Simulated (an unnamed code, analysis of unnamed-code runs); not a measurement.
# V_Li in LiTaF6 (R-3), charge −1, part 2 of 2

Aim: the structure, spin and electronic states of V_Li in LiTaF6 (R-3) with charge −1. The model is a cell of 64 host atoms with 1 Li taken out.

unnamed code; plane-wave PAW DFT, PBEsol; relaxation and single points of a defect supercell at fixed charge in a uniform background.

So far: Set-up; Geometry, PBEsol.

**3. Single point on the relaxed structure**

Level of this step: plane-wave PAW DFT, PBEsol; single point of a charged defect supercell on the structure relaxed with PBEsol (unnamed code).

This run also reports how far each state near the gap is spread.

The input, qm1.point/input.yaml:

```yaml
crystal:
  checkpoint: "../qm1.relax_smeared.run"
  host: checkpoint
total_charge: -1
basis:
  ecutwfc: 420
  xc_grid: 2
hamiltonian:
  xc: pbesol
kpoints:
  mp_grid: { grid: [1, 1, 1] }
scf:
  occupations: { method: fermi_dirac, width: 0.01 }
  max_iter: 80
output:
  forces: true
  eigenvalues: true
  charged_corrections:
    epsilon: 2.05
    static_epsilon: 6.02
    defect_position: [0.25, 0.75, 0.75]
  eigenstates: { localisation: true }
  populations: true
  band_densities: [{ bands: [v1, v1] }, { bands: [c1, c1] }]
  write_density: true
  write_potential: true
  volumetric_format: npy
  elf: true
checkpoint:
  read: "../qm1.relax_smeared.run"
  write: "../qm1.point.run"
  compress: false
  write_wavefunctions: false
  write_every: 100000
```

Started as:

```sh
$ dft run input.yaml --threads 4 --pin off --max-ram 7536MiB --backend cpu --events-out ev --progress --plain --runs-dir out
```

Numbers of over 12 decimals in the logs are rounded to 6 here.

The program printed:

```text
[...]
crystal.checkpoint: the structure is that of <dir>, a `relax` run, at its step 12: its result, under pbesol at a charge of -1 e; 63 atoms read, 0 with a starting moment; crystal.structure_sha256 for this input is
[...]
Crystal: 63 atoms, lattice volume = 974.976 Å³
Basis set: ecut = 420 eV, 19063 PW (Γ), exchange–correlation on 150×150×150 points (8 copies of the dense FFT grid, shifted against one another)
Bands: 294, of which v1, the nominal top of the filled ones, is band 231 counted from 1 (230 counted from 0)
Symmetry: 1 space group operations
[...]
k-points: 1
[...]
Stability of the state it starts from, as read at its close in the unpolarized treatment: not read negative (Ritz values of 1 − χ₀K, real part plus size of imaginary part, from 1.0 to 1.4, by its mixing steps under no symmetry)
[...]
SCF iter   1: F=—  HF=-118361.035242 eV  |F-HF|=—  |Δ(HF+E_count)|=         —  Δρ=2.45e-6  dr2=5.02e-8  ethr=3.44e-11  ⟨swp⟩=5.0  Hψ=751  notcnv=0
[...]
SCF iter   2: F=-118361.035242 eV  HF=-118361.035242 eV  |F-HF|=8.02e-9  |Δ(HF+E_count)|=   6.61e-9  Δρ=1.16e-6  dr2=1.37e-8  ethr=1.09e-11  ⟨swp⟩=8.0  Hψ=1567  notcnv=0
SCF 1 converged in 2 iterations: F = -118361.035242 eV  dr2 = 1.37e-8
[...]
SCF converged after 2 iterations
Free energy (F): -118361.035242 eV
[...]
Internal energy: -118361.035242 eV  (E = F + TS)
E sigma→0 (E₀):  -118361.035242 eV
Fermi energy:    2.079245 eV
[...]
--- Forces (eV/Å), atoms counted from 1 ---
  atom   1  Li     0.00005800    -0.00082159    -0.00005972
  atom   2  Ta     0.00179559     0.00251208     0.00104137
  [... 15 atoms left out ...]
  atom  18  Ta    -0.00130269     0.00508355     0.00190423
  [... 7 atoms left out ...]
  atom  26  F     -0.00118858     0.00026071     0.00152985
  atom  27  F      0.00065692     0.00031266    -0.00022703
  atom  28  F     -0.00055989     0.00154936     0.00184209
  atom  29  F      0.00167257    -0.00041515    -0.00196599
  atom  30  F     -0.00020368    -0.00043376    -0.00033892
  atom  31  F      0.00094055    -0.00054587    -0.00228143
  [... 9 atoms left out ...]
  atom  41  Ta     0.00503670    -0.00455806    -0.00464665
  [... 7 atoms left out ...]
  atom  49  Ta    -0.00369239    -0.00181887    -0.00329828
  [... 14 atoms left out ...]
  max |Σ_I F_I| component: 7.45e-6 eV/Å
--- Charged-cell corrections in eV (Makov–Payne, q = -1.000 e, ε = 2.050 of the electrons, 6.020 with the ions) ---
[...]
E_corr1          = +1.023001  (monopole, q²α_M/2εL)
  F Makov-Payne    = n/a  (the rows are of the electrons' constant alone; dft place-levels tells what screens the charge)
[...]
--- Band table (eV) ---
[...]
--- Löwdin populations: 63 sites ---
  site symbol       q [e]
     0     Li      2.2417
     1     Ta     10.9376
  [... 15 atoms left out ...]
    17     Ta     10.9376
  [... 7 atoms left out ...]
    25      F      7.3702
    26      F      7.3701
    27      F      7.3703
    28      F      7.3701
    29      F      7.3701
    30      F      7.3703
  [... 9 atoms left out ...]
    40     Ta     10.9376
  [... 7 atoms left out ...]
    48     Ta     10.9377
  [... 14 atoms left out ...]
  spilling = 0.003839 (of n_electrons = 462.000000)
--- Band densities, each state counted as filled ---
  window                                       electrons  max residual (eV)  cut levels
  bands: [v1, v1]                               2.000000             2.0e-9           0
  bands: [c1, c1]                               2.000000             1.3e-5           0
```

It took 6.6 s on 4 threads of Arm Neoverse V1, shared host; peak memory 1.2 GiB; 24 s of CPU time.

From eigenstates.tsv, first k-point; energies on the run's zero. The participation number counts the atoms that a state is spread over, of 63; bands count from 0.

```
spin  band  energy (eV)  occupation  participation  largest share on  share
both   225       -1.090        2.00           21.5               F27   0.09
both   226       -1.090        2.00           19.3               F26   0.08
both   227       -1.088        2.00           22.9               F30   0.07
both   228       -0.966        2.00           31.1               F39   0.05
both   229       -0.935        2.00           25.7               F28   0.06
both   230       -0.933        2.00           23.9               F27   0.06
both   231        5.097        0.00            6.1              Ta33   0.29
both   232        5.099        0.00            6.1              Ta33   0.29
both   233        5.099        0.00            6.1              Ta33   0.29
both   234        5.111        0.00            5.1              Ta25   0.32
both   235        5.115        0.00            5.1              Ta25   0.32
```

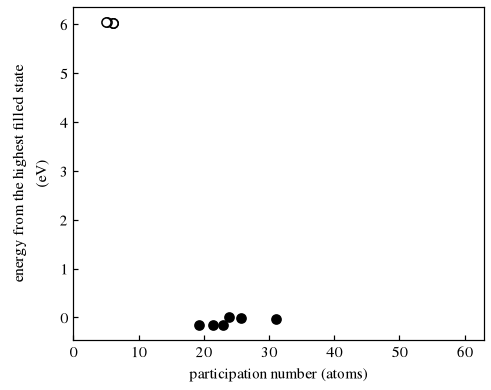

States next to the filling edge at the first k-point: energy against spread. Filled marks are occupied, open marks empty.

Under PBEsol at the zone centre alone, the highest filled state is spread over 24 of 63 atoms, and the lowest empty one, 6.03 eV above it, is spread over 6 of 63 atoms.

Löwdin populations of the atoms near the centre, and their excess over far atoms of the same element, which can also hold differences between inequivalent host sites (the log counts sites from 0):

```csv
atom,distance from the centre (Å),electrons,excess
F27,2.15,7.370,-0.076
F26,2.15,7.370,-0.076
F31,2.16,7.370,-0.076
F29,2.16,7.370,-0.076
F28,2.16,7.370,-0.076
F30,2.16,7.370,-0.076
Ta2,3.94,10.938,0.007
Ta49,3.94,10.938,0.007
```

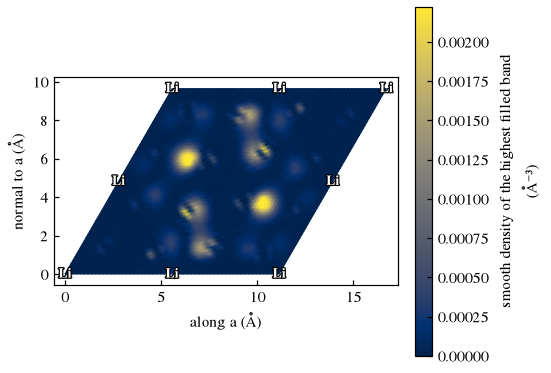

Smooth density of the highest filled band in the ac plane at fractional y = 0.750, through the centre, with atoms of Li within 0.45 Å of it.

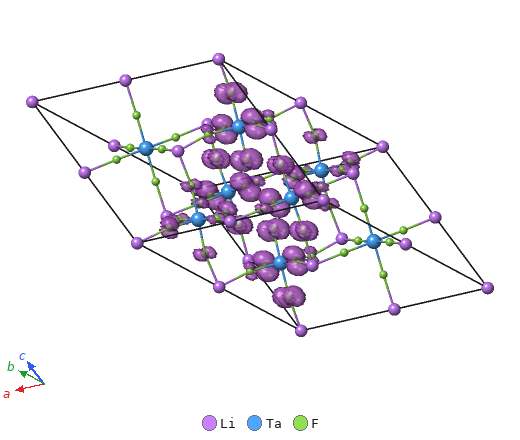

Surface of smooth density of the highest filled band = 0.017 Å⁻³, which holds about 70 % of the integral of its size. Bonds to atoms that aren't drawn are left out.

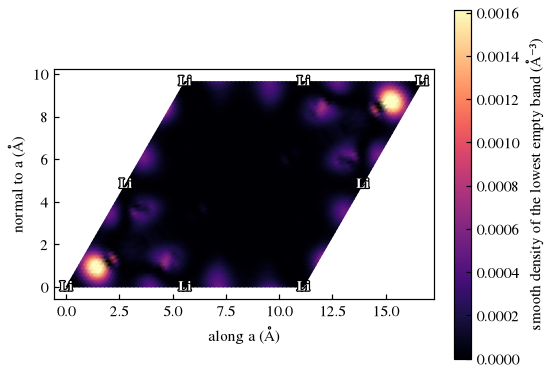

Smooth density of the lowest empty band in the ac plane at fractional y = 0.750, through the centre, with atoms of Li within 0.45 Å of it.

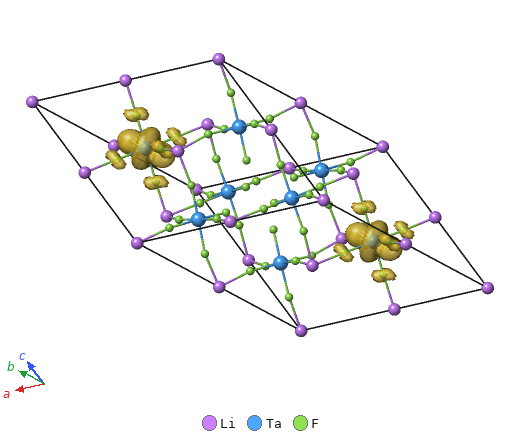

Surface of smooth density of the lowest empty band = 0.027 Å⁻³, which holds about 70 % of the integral of its size. Bonds to atoms that aren't drawn are left out.

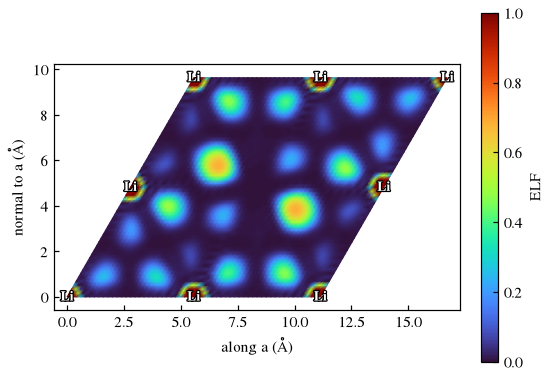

ELF in the ac plane at fractional y = 0.750, through the centre, with atoms of Li within 0.45 Å of it. It is the smooth field of the valence electrons, not physical close to the nuclei.

From the caveats of place-levels on the PBEsol run of this state at the zone centre alone, each cut to its opening words:

- charge −1: it parts from the run at its places by a charge that spreads by about 4.4 Å along one vector (1.6 Å or more is wide), by its potential at epsilon 2.05, taken [...]
- charge −1: its only k-point is the zone centre, where a defect's energies can be off by tenths of an eV or more
- charge −1: its alignment with the host at atomic sites is doubtful: the mean over the far sites moves by +0.6279 eV from their farther parts to their nearer, more than [...]

**4. Summary of results**

* charge: −1
* total moment: none, the run has no spin polarisation
* energy gained in the first finished relaxation of this state as set up: 1.47 eV, from the randomly displaced start
* largest displacement from the ideal sites: 0.38 Å
* atoms nearest to the centre: F 2.15, F 2.15, F 2.16, F 2.16, F 2.16, F 2.16 Å
* highest filled state at the first k-point: spread over 24 of 63 atoms
* lowest empty state at the first k-point: 6.03 eV above it, spread over 6 of 63 atoms

What this shows: At charge −1 the cell relaxes by 1.47 eV from its start (a figure that depends in part on that start) in its first finished relaxation; after the last one (PBEsol) atoms stand up to 0.38 Å from the ideal sites; at the first k-point the highest filled state is spread over 24 of 63 atoms and the lowest empty one lies 6.03 eV above it. place-levels (PBEsol) holds charge −1 at 0 μB, and puts (0/−1) at 0.46 eV above the valence top, with a gap of 6.35 eV. The energy fell by 1.473 eV from the randomly displaced start; against the sites as typed, F28 ends farthest off, by 0.38 Å, once the mean shift is taken out. Against a neutral run at the same places, place-levels reads the difference in charge as wide (4.39 Å where it is widest against the cell, wide from 1.57 Å); the carrier so read can be that of either run. Limits: sampling at the zone centre alone can move energies of charged and open-shell states by tenths of an eV or more in cells of this size; PBEsol makes the gap too small and tends to spread out bound carriers; spin–orbit coupling, which can matter with heavy atoms, is left out.

[Logs are printed without paths, hosts, clocks, repeated set-up lines and the standing remarks that a program may print on its own settings, such as how far it seeks lower states.]

[Hosts, paths, dates, database ids (printed as entryN), source tags and the programs' standing remarks are cut or masked in the printed files.]

[A defect's name tells the site on which it was built; relaxed atoms can leave that site.]

[For some hosts the program warned that the k-mesh of the response run may be too coarse for force constants and the static dielectric constant; such warnings are not shown here.]
